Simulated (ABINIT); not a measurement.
# The band structure of NaI

NaI in the cubic space group Fm3̄m, a = 6.473 Å. These bands were taken from a PBE calculation by ABINIT (a plane-wave cutoff of 1034 eV). Dots are the computed points. Zero is the top of the valence band.

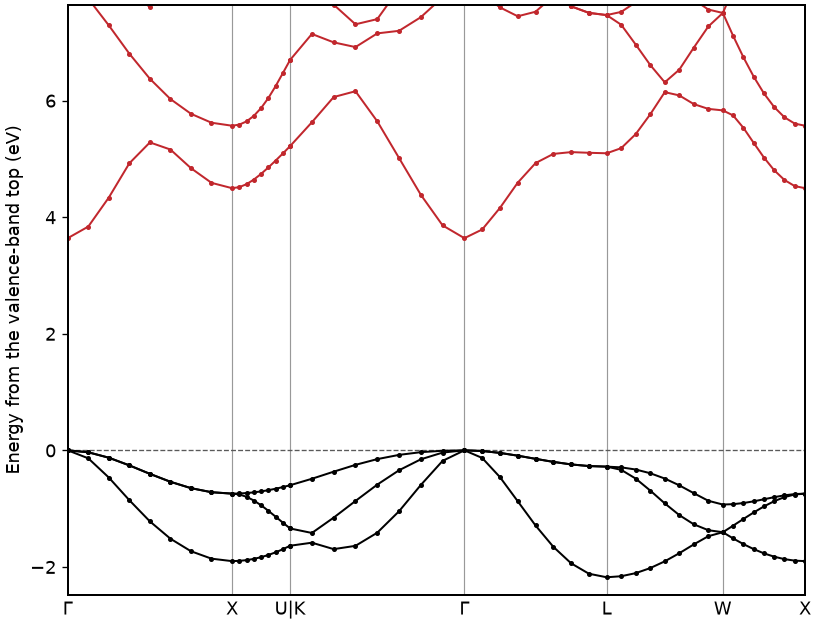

**Where on the path is the highest filled state?** At Γ.

**Where does the lowest empty state lie?** At Γ.

**Is the gap on this path direct, and how large is it?** Direct, 3.64 eV.

Gaps from PBE tend to fall short of measured ones, often by a third or more. Spin–orbit coupling is left out; with I in the crystal it would split and shift some of these bands, gaps included.

Measured cost of this study's runs, whether or not they are used above (ABINIT, PBE, NaI, 2 atoms, cutoff 38 Ha), all on 4 MPI ranks of Arm Neoverse V1, shared host:

| run | k-mesh | wall time |
| --- | --- | --- |
| SCF | 6×6×6 | 11 s |
| bands | – | 14 s |

Each time is that of one step. Some steps read the files of earlier runs, which need not all be listed here.
